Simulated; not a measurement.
**Screening in SiC (P6_3mc)**

How strongly does SiC (P6_3mc) screen? Routes: perturbation theory, a sum over states and the RPA step of G0W0.

Method: linear response on PBE, plane waves, PAW.

## (1) The starting structure

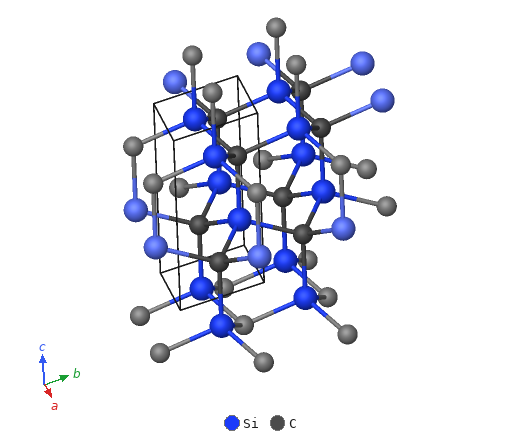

The cell as given, slightly off an axis (silicon blue, carbon dark grey). 2×2×1 cells are drawn. Some periodic images of atoms are drawn too.

The cell and positions are those that the Materials Project relaxed with its own functionals (PBE, PBE+U or r2SCAN), kept fixed.

## (2) Response to a homogeneous field

The response to a uniform field gives ε∞, a yardstick for the screening that GW builds on its mesh.

This step: dielectric response by perturbation theory, PBE, plane waves, PAW; PAW set soft_1.

Input file input.yaml:

```yaml
crystal:
  lattice:
    - [3.0735139282, 0.0, 0.0]
    - [-1.5367569641, 2.6617411407, 0.0]
    - [0.0, 0.0, 5.04524771]
  atoms:
    - { symbol: Si, position: [0.33333333, 0.66666667, 0.4996024] }
    - { symbol: Si, position: [0.66666667, 0.33333333, 0.9996024] }
    - { symbol: C, position: [0.33333333, 0.66666667, 0.8753976] }
    - { symbol: C, position: [0.66666667, 0.33333333, 0.3753976] }
kpoints:
  mp_grid: { grid: [9, 9, 4] }
hamiltonian:
  xc: pbe
  pseudopotentials: { kind: paw, paw: { folder: soft_1 } }
scf:
  occupations: { method: fixed }
dielectric: {}
```

On the command line:

```sh
> dft run input.yaml --threads 3 --pin off --max-ram 92160MiB --backend cuda --events-out ev --progress --plain --runs-dir out --devices 1 --max-vram 13GiB
```

Numbers of over 12 decimals in the logs are rounded to 6 here.

The log of the run:

```text
GPUs: using 1 of 1 available (devices: 1).
Engine: dft, x86_64-unknown-linux-gnu
Pseudopotentials: kind: paw
Pseudopotential: Si, paw, valence charge 4, recommended cutoff 420 eV (normal), soft_1/Si.paw
Pseudopotential: C, paw, valence charge 4, recommended cutoff 420 eV (normal), soft_1/C.paw
Functional definition: PBE
  parameter kappa = 0.804
  parameter beta = 0.066725
  exchange = pbe_x(kappa = kappa, mu = beta*pi^2/3)
  correlation = pbe_c(beta = beta)
device memory: the entry about to start is reckoned to put 1.4 GiB on a device that reports 52.1 GiB free (of which the cap on the GPU budget leaves the run 13.0 GiB)
GPU FFT provider: cuFFT
GPU libraries: cuBLAS 13.8.2, cuFFT 12.4.0, cuSOLVER 12.3.4
Crystal: 4 atoms, lattice volume = 41.275 Å³
Basis set: ecut = 420 eV, 785 PW (Γ), exchange–correlation on 48×48×72 points (8 copies of the dense FFT grid, shifted against one another)
Bands: 12, of which v1, the nominal top of the filled ones, is band 8 counted from 1 (7 counted from 0)
Symmetry: 12 space group operations
k-points: 95 of 324 (irreducible under 2 space group operations, time reversal used)
Non-local potential: Si, projectors of the file, l = 0: 2, l = 1: 2, l = 2: 1
Non-local potential: C, projectors of the file, l = 0: 2, l = 1: 2, l = 2: 1
PAW form: soft (Blöchl's): semilocal exchange-correlation on the pseudo side does not see the compensation charge
PAW one-centre angular grid: Si, 110 points (default); XC on 64 Gauss nodes
PAW one-centre angular grid: C, 110 points (default); XC on 64 Gauss nodes
Initial density: superposition of atomic densities (chi_scale 0.1, normalization cell, long waves kept (reshape's long-wave potential 0.00 eV rms))
Initial wavefunctions: pseudopotential atomic-orbital guess
GPU buffer pool allocated for 20736 grid points (all kernels)
GPU transforms: local potential and band sums: pruned to the plane-wave sphere, on 24×24×36
Functional: x = pbe(κ = 0.804, μ = 0.219515), c = pbe(β = 0.066725)
SCF iter   1: F=—  HF=-1777.334429 eV  |F-HF|=—  |Δ(HF+E_count)|=         —  Δρ=1.39e-1  dr2=9.74e0  ethr=3.10e-3  ⟨swp⟩=4.3  Hψ=6656  notcnv=0  defer=170
preconditioner: auto → none  [insulator: Δε(μ)=4.365 eV  Ē_g=12.796 eV  n_scr=2 (ndim 8)  ℏωp=23.1 eV  f_vac=0.000  ε∞_Penn≈4.3]
SCF iter   2: F=—  HF=-1774.456747 eV  |F-HF|=—  |Δ(HF+E_count)|=    2.88e0  Δρ=4.90e-2  dr2=6.07e-1  ethr=3.10e-3  ⟨swp⟩=3.5  Hψ=3419  notcnv=0  defer=177
SCF iter   3: F=—  HF=-1774.310032 eV  |F-HF|=—  |Δ(HF+E_count)|=   1.47e-1  Δρ=1.97e-2  dr2=8.26e-2  ethr=3.10e-3  ⟨swp⟩=2.9  Hψ=2660  notcnv=0  defer=183
SCF iter   4: F=—  HF=-1774.305756 eV  |F-HF|=—  |Δ(HF+E_count)|=   4.28e-3  Δρ=1.43e-3  dr2=6.26e-4  ethr=5.17e-4  ⟨swp⟩=2.0  Hψ=1332  notcnv=0  defer=188
SCF iter   5: F=—  HF=-1774.305931 eV  |F-HF|=—  |Δ(HF+E_count)|=   1.74e-4  Δρ=2.08e-4  dr2=6.07e-6  ethr=3.91e-6  ⟨swp⟩=2.6  Hψ=2050  notcnv=0  defer=188
SCF iter   6: F=—  HF=-1774.305949 eV  |F-HF|=—  |Δ(HF+E_count)|=   1.87e-5  Δρ=4.26e-5  dr2=4.76e-7  ethr=3.79e-8  ⟨swp⟩=2.0  Hψ=1896  notcnv=0  defer=17
SCF iter   7: F=—  HF=-1774.305904 eV  |F-HF|=—  |Δ(HF+E_count)|=   4.50e-5  Δρ=6.64e-6  dr2=8.99e-9  ethr=2.97e-9  ⟨swp⟩=2.6  Hψ=1887  notcnv=0
SCF iter   8: F=—  HF=-1774.305904 eV  |F-HF|=—  |Δ(HF+E_count)|=  9.92e-10  Δρ=8.33e-7  dr2=1.27e-10  ethr=5.62e-11  ⟨swp⟩=2.2  Hψ=1782  notcnv=0
SCF iter   9: F=-1774.305904 eV  HF=-1774.305904 eV  |F-HF|=3.18e-12  |Δ(HF+E_count)|=  2.38e-10  Δρ=7.71e-8  dr2=1.43e-12  ethr=1.00e-12  ⟨swp⟩=4.5  Hψ=5031  notcnv=0
SCF 1 converged in 9 iterations: F = -1774.305904 eV  dr2 = 1.43e-12
  greatest PAW one-centre occupation: 0.648 electrons in one spin orbital (limit 2), on the C atom at site 3 (counted from 0), in its partial waves of l = 0
the response reads at least the filled bands of the reference SCF and the lowest empty band at each k-point, and that SCF's band table does not vouch for those bands. The notice of the band table in this run's record says why
device memory: the entry about to start is reckoned to put 0.3 GiB on a device that reports 50.9 GiB free (of which the cap on the GPU budget leaves the run 13.0 GiB)
NSCF: frozen V_eff on 1 k-points
device memory: the entry about to start is reckoned to put 0.3 GiB on a device that reports 50.8 GiB free (of which the cap on the GPU budget leaves the run 13.0 GiB)
NSCF: frozen V_eff on 1 k-points
device memory: the entry about to start is reckoned to put 0.3 GiB on a device that reports 50.8 GiB free (of which the cap on the GPU budget leaves the run 13.0 GiB)
NSCF: frozen V_eff on 1 k-points
device memory: the entry about to start is reckoned to put 0.3 GiB on a device that reports 50.8 GiB free (of which the cap on the GPU budget leaves the run 13.0 GiB)
NSCF: frozen V_eff on 1 k-points
device memory: the entry about to start is reckoned to put 0.1 GiB on a device that reports 50.9 GiB free (of which the cap on the GPU budget leaves the run 13.0 GiB)
device memory: the entry about to start is reckoned to put 0.8 GiB on a device that reports 50.8 GiB free (of which the cap on the GPU budget leaves the run 13.0 GiB)
DFPT response loops at Γ: preconditioner auto → Resta (q_TF=auto, 2.330 Å⁻¹)  ε∞=5.1 (no band partly filled); β = 1.00, the filter's whole step (`scf.mixing.beta` (0.50) is not read by the response loops at its default; to damp them type it under 1.00, their step now; it binds the ground state too); Broyden in place of MSR1
── the response to a field inside a basis, on 12×12×6 k-points: an SCF that follows is theirs, and a resumed run solves both again ──
device memory: the entry about to start is reckoned to put 0.2 GiB on a device that reports 43.1 GiB free (of which the cap on the GPU budget leaves the run 13.0 GiB)
GPU FFT provider: cuFFT
GPU libraries: cuBLAS 13.8.2, cuFFT 12.4.0, cuSOLVER 12.3.4
Bands: 9, of which v1, the nominal top of the filled ones, is band 8 counted from 1 (7 counted from 0)
k-points: 126 of 864 (irreducible under 4 space group operations, time reversal used)
Initial density: handed on by an earlier stage of this run
Initial wavefunctions: pseudopotential atomic-orbital guess (no wavefunctions were taken with the density)
GPU buffer pool allocated for 20736 grid points (all kernels)
GPU transforms: band sums: pruned to the plane-wave sphere, on 24×24×36
Eigensolver: Dense (126 Hₖ)
SCF iter   1: F=—  HF=-1774.304659 eV  |F-HF|=—  |Δ(HF+E_count)|=         —  Δρ=1.03e-4  dr2=9.09e-7  ethr=1.00e-1
preconditioner: auto → none  [insulator: Δε(μ)=2.551 eV  Ē_g=10.186 eV  n_scr=2 (ndim 8)  ℏωp=23.1 eV  f_vac=0.000  ε∞_Penn≈6.2]
SCF iter   2: F=—  HF=-1774.304661 eV  |F-HF|=—  |Δ(HF+E_count)|=   1.39e-6  Δρ=4.96e-5  dr2=1.97e-7  ethr=5.68e-9
SCF iter   3: F=-1774.304661 eV  HF=-1774.304661 eV  |F-HF|=1.52e-9  |Δ(HF+E_count)|=   4.98e-7  Δρ=1.31e-5  dr2=3.43e-8  ethr=1.23e-9
SCF 1 converged in 3 iterations: F = -1774.304661 eV  dr2 = 3.43e-8
  greatest PAW one-centre occupation: 0.648 electrons in one spin orbital (limit 2), on the C atom at site 2 (counted from 0), in its partial waves of l = 0
device memory: the entry about to start is reckoned to put 0.1 GiB on a device that reports 44.8 GiB free (of which the cap on the GPU budget leaves the run 12.9 GiB)
device memory: the entry about to start is reckoned to put 1.3 GiB on a device that reports 44.8 GiB free (of which the cap on the GPU budget leaves the run 12.9 GiB)
DFPT response loops at Γ: preconditioner auto → Resta (q_TF=auto, 2.330 Å⁻¹)  ε∞=4.9 (no band partly filled); β = 1.00, the filter's whole step (`scf.mixing.beta` (0.50) is not read by the response loops at its default; to damp them type it under 1.00, their step now; it binds the ground state too); Broyden in place of MSR1
SCF converged after 9 iterations
Free energy (F): -1774.305904 eV
Harris-Foulkes:  -1774.305904 eV  (|F-HF|=3.18e-12)
Internal energy: -1774.305904 eV  (E = F + TS)
E sigma→0 (E₀):  -1774.305904 eV
Fermi energy:    9.662121 eV
--- Per-component energies (eV) ---
  E_band       = 57.869011
  E_kinetic    = 267.139572
  E_local      = -192.267122  (includes V_loc(G=0)·N_el)
  E_nonlocal   = 90.328119
  E_hartree    = 64.525899
  E_xc         = -211.503561
  E_vxc        = -217.609177  (∫ρ·V_xc dr)
  E_paw        = -1223.283263  (= ΣΔE_a)
  E_vpaw       = -18.774274  (= ΣTr[D̂ρ^β])
  E_aug_tail   = 0.000106  (compensation charges beyond the density's cutoff)
  E_ewald      = -569.245654
  E_smearing   = -0.000000  (= −TS)
  E_closure    = 0.000000  (closes the sum)
  Σ components = -1774.305904   (vs F -1774.305904, Δ=0.00e0)
--- Band table (eV; the first three rows and the last of 95) ---
  k-point 0: bands = [... 4 lower, 8.3443, 9.5492, 9.6621, 9.6621, 14.4797, 15.8674, 16.3429, 16.3429]
  k-point 1: bands = [... 4 lower, 8.5124, 8.5124, 9.4404, 9.4404, 14.7612, 16.4632, 16.4632, 16.6927]
  k-point 2: bands = [... 4 lower, 8.9496, 8.9496, 8.9496, 8.9496, 15.5697, 15.5697, 17.0242, 17.0242]
  k-point 94: bands = [... 4 lower, 5.5970, 5.5970, 7.3959, 7.3959, 14.5657, 14.5657, 16.8453, 16.8453]
--- Dielectric response (ions clamped): 3 representative field directions + reference, inside a basis on a mesh of 864 k-points (Σ response iterations 9) ---
  ε∞ (high-frequency dielectric tensor):
        6.904210     0.000000     0.000000
        0.000000     6.904210     0.000000
        0.000000     0.000000     7.276382
  Born effective charges Z* (e; rows j = field, columns β = displacement):
    site 0:
         2.67791    0.00000    0.00000
         0.00000    2.67791    0.00000
        -0.00000    0.00000    2.87758
    site 1:
         2.67791    0.00000    0.00000
         0.00000    2.67791    0.00000
         0.00000    0.00000    2.87758
    site 2:
        -2.67791    0.00000   -0.00000
        -0.00000   -2.67791   -0.00000
        -0.00000   -0.00000   -2.87758
    site 3:
        -2.67791   -0.00000   -0.00000
         0.00000   -2.67791   -0.00000
        -0.00000   -0.00000   -2.87758
  Z* charge neutrality: 1.157e-3 e pre-enforcement
  solved inside a basis spanned on kpoints, on 12×12×6 k-points, its susceptibility summed on 14×14×8: ε∞ is read to err by 2.1e-2, Z* by 1.1e-2 e (field_mesh: kpoints solves on kpoints); Z* is corrected for what the basis lacks
```

Wall time 34 s (1 × NVIDIA H100 80GB HBM3 (shared by 6 runs) with 3 threads of AMD EPYC 7R13 (Zen 3), shared host); peak memory 1.4 GiB.

In the SCF lines HF is the Harris–Foulkes energy and dr2 the Hartree energy of the density residual, in eV; the loop may stop once dr2 is under the threshold and the program's other checks hold. Hψ counts applications of the Hamiltonian.

Numbers from this step:

| Quantity | Value |
| --- | --- |
| stated error of ε∞ | 0.021 |

One over ε∞ averages 0.14, under the quarter of exact exchange in PBE0, which by this rule of thumb may open the gap too far.

High-frequency dielectric tensor:

```
6.90 0.00 0.00
0.00 6.90 0.00
0.00 0.00 7.28
```

Born effective charge (e), principal values of the symmetric part by kind of site:

```csv
atom,atoms with these values,low,middle,high,mean
Si1,2,2.68,2.68,2.88,2.74
C3,2,-2.88,-2.68,-2.68,-2.74
```

In full for C3:

```
-2.68  0.00  0.00
 0.00 -2.68  0.00
 0.00  0.00 -2.88
```

## (3) Independent-particle spectrum

The independent-particle spectrum shows where the oscillator strength lies, before excitons and local fields.

This step: independent-particle optics on PBE, plane waves, PAW; PAW set soft_1.

input.yaml, as its differences from that of step 2:

```diff
@@ -11,3 +11,3 @@
 kpoints:
-  mp_grid: { grid: [9, 9, 4] }
+  mp_grid: { grid: [12, 12, 6] }
 hamiltonian:
@@ -17,2 +17,4 @@
   occupations: { method: fixed }
-dielectric: {}
+  n_extra_bands: 28
+output:
+  optics: { e_range: [0, 25], de: 0.1, sigma: 0.2 }
```

The log of the run:

```text
[...]
GPUs: using 1 of 1 available (devices: 1).
[...]
GPU FFT provider: cuFFT
GPU libraries: cuBLAS 13.8.2, cuFFT 12.4.0, cuSOLVER 12.3.4
Crystal: 4 atoms, lattice volume = 41.275 Å³
Basis set: ecut = 420 eV, 785 PW (Γ)
Bands: 36, of which v1, the nominal top of the filled ones, is band 8 counted from 1 (7 counted from 0)
Symmetry: 12 space group operations
[...]
k-points: 76 of 864 (time reversal used)
[...]
GPU buffer pool allocated for 20736 grid points (all kernels)
[...]
SCF iter   1: F=—  HF=-1777.334441 eV  |F-HF|=—  |Δ(HF+E_count)|=         —  Δρ=1.39e-1  dr2=9.75e0  ethr=3.10e-3  ⟨swp⟩=4.4  Hψ=10555  notcnv=0  defer=1719
[...]
SCF iter   9: F=-1774.305783 eV  HF=-1774.305783 eV  |F-HF|=6.82e-13  |Δ(HF+E_count)|=  2.37e-10  Δρ=5.09e-8  dr2=6.83e-13  ethr=1.00e-12  ⟨swp⟩=12.4  Hψ=22758  notcnv=0
SCF 1 converged in 9 iterations: F = -1774.305783 eV  dr2 = 6.83e-13
[...]
Optics k sum: 0 of 76 k-points
Optics k sum: 4 of 76 k-points
[...]
Optics k sum: 76 of 76 k-points
[...]
SCF converged after 9 iterations
Free energy (F): -1774.305783 eV
[...]
Internal energy: -1774.305783 eV  (E = F + TS)
E sigma→0 (E₀):  -1774.305783 eV
Fermi energy:    9.662097 eV
[...]
--- Band table (eV; the first three rows and the last of 76) ---
  k-point 0: bands = [... 4 lower, 8.3443, 9.5493, 9.6621, 9.6621, 14.4798, 15.8674, 16.3429, 16.3429, ... 24 higher]
  k-point 1: bands = [... 4 lower, 8.4203, 8.8120, 9.5592, 9.5592, 14.6055, 16.3883, 16.3883, 16.4106, ... 24 higher]
  k-point 2: bands = [... 4 lower, 8.6355, 8.6355, 9.2903, 9.2903, 14.9765, 16.3205, 16.5907, 16.5907, ... 24 higher]
  k-point 75: bands = [... 4 lower, 4.0102, 4.0102, 7.9214, 7.9214, 14.7408, 14.7408, 15.6818, 15.6818, ... 24 higher]
```

Run time: 25 s. Hardware: 1 × NVIDIA H100 80GB HBM3 (shared by 6 runs) with 3 threads; peak memory 1.2 GiB; 61 s of CPU time.

This step gave:

```yaml
eps_infinity_without_local_fields_xx_yy_zz: 7.147, 7.147, 7.505
electrons_in_the_f_sum_xx_yy_zz: 13.84, 13.84, 13.84
bands_in_the_explicit_sum_the_static_value_is_completed_to_all_bands: 36
```

The sum gives ε∞ = 7.15 and 7.51 without local fields.

The ε₂ has structure finer than the step of the table below, so its rows give means over 1 eV, whole bins alone (the curve runs from 0 to 25 eV). Peaks (eV: height): xx=yy 6.7: 21.1; zz 6.3: 18.2, 7.7: 16.9.

Independent particles, no local fields, Gaussian width 0.2 eV. ε₂ against photon energy; means over each step:

```csv
photon energy (eV),xx=yy,zz
3,0,0
4,0.0119,0.00254
5,2.05,5.18
6,14.1,15.9
7,16.6,14.0
8,13.0,14.7
9,10.0,9.15
10,6.04,5.27
11,3.91,3.79
12,2.88,2.73
13,2.05,2.01
14,1.46,1.38
15,1.08,0.932
16,0.793,0.718
17,0.565,0.580
18,0.424,0.454
19,0.335,0.361
20,0.237,0.316
21,0.199,0.275
22,0.199,0.222
23,0.216,0.199
24,0.238,0.189
```

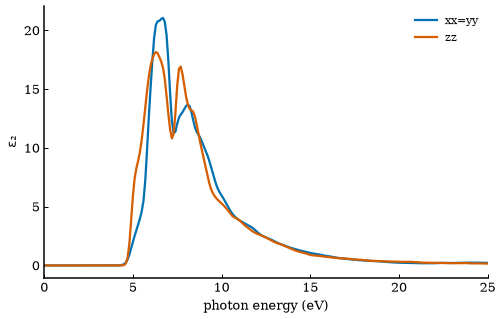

ε₂, plotted against photon energy.

The loss function has structure finer than the step of the table below, so its rows give means over 2 eV, whole bins alone (the curve runs from 0 to 25 eV). Peaks (eV: height): xx=yy 21.9: 5.33; zz 22.9: 4.95.

Independent particles, no local fields, Gaussian width 0.2 eV. Table of loss function by photon energy; means over each step:

```csv
photon energy (eV),xx=yy,zz
2,0,0
4,0.00109,0.00135
6,0.0275,0.0401
8,0.0783,0.0706
10,0.105,0.112
12,0.161,0.165
14,0.225,0.217
16,0.329,0.365
18,0.591,0.682
20,1.60,1.67
22,4.45,4.01
24,2.88,3.58
```

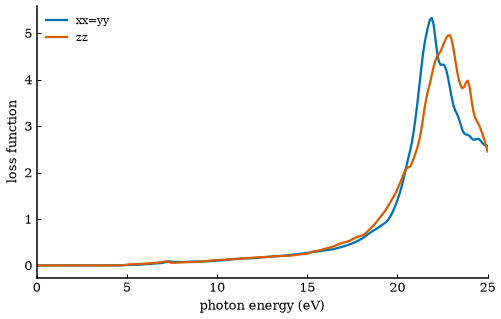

Loss function against photon energy.

## (4) RPA screening from the G0W0 run

Now the one-shot GW correction: screening in the RPA, then the self-energy of the levels asked for. This step takes PAW set soft_1 files.

This step: G0W0 on PBE, plane waves, PAW; PAW set soft_1.

input.yaml, the sections that differ from step 3:

```yaml
kpoints:
  mp_grid: { grid: [6, 6, 4] }
scf:
  occupations: { method: fixed }
gw:
  n_empty_bands: 265
  ecut_chi: 200.0
  qp_bands: [v2, c2]
  qp_kpoints: band_edges
  screening: { model: contour_deformation }
# crystal, hamiltonian: as in step 3
# output: removed
```

The log of the run:

```text
GPUs: using 1 of 1 available (devices: 1).
[...]
GPU FFT provider: cuFFT
GPU libraries: cuBLAS 13.8.2, cuFFT 12.4.0, cuSOLVER 12.3.4
Crystal: 4 atoms, lattice volume = 41.275 Å³
Basis set: ecut = 420 eV, 785 PW (Γ)
Bands: 12, of which v1, the nominal top of the filled ones, is band 8 counted from 1 (7 counted from 0)
Symmetry: 12 space group operations
[...]
k-points: 21 of 144 (time reversal used)
[...]
1    10     16.4636    -7.6536    -5.2016   -13.3398  0.7986    16.9505    16.9481  root
[...]
20     7      7.9245   -18.6496     2.3188   -15.4976  0.7818     7.0853     7.0914  root
    20     8      7.9245   -18.6496     2.3188   -15.4976  0.7818     7.0853     7.0914  root
    20     9     14.7419    -7.9195    -4.8408   -13.1495  0.8079    15.1323    15.1312  root
    20    10     14.7419    -7.9195    -4.8408   -13.1495  0.8079    15.1323    15.1312  root
[key lines of the parts left out:]
SCF converged after 7 iterations
Free energy (F): -1774.295312 eV
Fermi energy:    9.665993 eV
```

The job ended after 13 s (1 × NVIDIA H100 80GB HBM3 (shared by 6 runs) with 3 threads; peak memory 1.3 GiB).

Numbers from this step:

```
bands summed                                 : 273
RPA ε∞ on this mesh (eigenvalues)            : 6.814, 6.932, 6.932
plane waves in the screening matrix          : 263
G0W0 gap on the mesh                         : 3.152 eV
k of the valence top                         : 0, 0, 0
k of the conduction bottom                   : 0.3333, 0.3333, 0
starting gap on the mesh                     : 2.271 eV
least direct G0W0 gap on the computed points : 5.039 eV
```

The gap on the mesh goes from 2.27 eV to 3.15 eV, a correction of +0.88 eV. Between the two edge states, bare exchange in place of the xc potential would open the gap by 6.90 eV, and correlation takes back 6.02 eV.

Mean over the mesh in bins of 0.25 1/Å. Table of static inverse dielectric function, diagonal by length of q+G:

```csv
length of q+G (Å⁻¹),"static inverse dielectric function, diagonal"
0.31,0.169
0.77,0.250
1.02,0.306
1.50,0.423
2.02,0.544
2.24,0.593
2.77,0.696
3.25,0.769
3.50,0.802
4.00,0.855
4.24,0.877
4.75,0.915
5.25,0.943
5.50,0.953
6.00,0.969
6.51,0.980
6.75,0.984
7.18,0.989
```

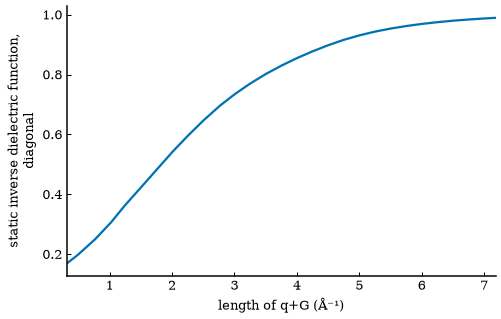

Static inverse dielectric function, diagonal against length of q+G.

## (5) The values together

Times are wall times on 1 × NVIDIA H100 80GB HBM3 (shared by 6 runs) with 3 threads of AMD EPYC 7R13 (Zen 3), shared host, good to a factor of about two.

```csv
method,mesh,"ε∞, low",middle,high,mean,time
perturbation theory (local fields and xc kernel),9×9×4 (response on 864 points),6.90,6.90,7.28,7.03,34 s
sum over states (no local fields),12×12×6,7.15,7.15,7.51,7.27,25 s
"RPA with local fields, on the GW mesh",6×6×4,6.81,6.93,6.93,6.89,13 s
```

## (6) Summary of results

| Item | Value |
| --- | --- |
| perturbation theory (local fields and xc kernel) | 6.90, 6.90, 7.28 |
| sum over states (no local fields) | 7.15, 7.15, 7.51 |
| RPA with local fields, on the GW mesh | 6.81, 6.93, 6.93 |

What this shows: Mean Born effective charge: Si1 2.74, C3 -2.74 e. The ε₂ (xx=yy) has its highest peak at 6.7 eV. The loss function (xx=yy) has its highest peak at 21.9 eV. The sum without local fields gives 7.27 in the mean against 7.03 by perturbation theory; local fields lower ε∞ and the xc kernel gives part of it back, though the sum also carries the error of its own mesh. The RPA values on the 6×6×4 mesh average 0.98 times those of perturbation theory (means 6.89 and 7.03). Without the xc kernel RPA should lie a little lower, and the mean does, by little. PBE usually puts the gap too low, which tends to raise ε∞. Ions are clamped, so the lattice part of the static constant is not in these numbers.

[Paths, hosts, dates, memory and timing lines, banners, echoed tables and standing remarks are left out of the program output.]

[Logs are printed without paths, hosts, clocks, repeated set-up lines and the standing remarks that a program may print on its own settings, such as how far it seeks lower states.]

[Runs of the session that timed out or met a known fault of the program may be left out.]

[Cells called generated may have been cut or substituted from an entry of the Crystallography Open Database or the Materials Project.]

[Hosts, paths, dates, database ids (printed as entryN), source tags and the programs' standing remarks are cut or masked in the printed files.]
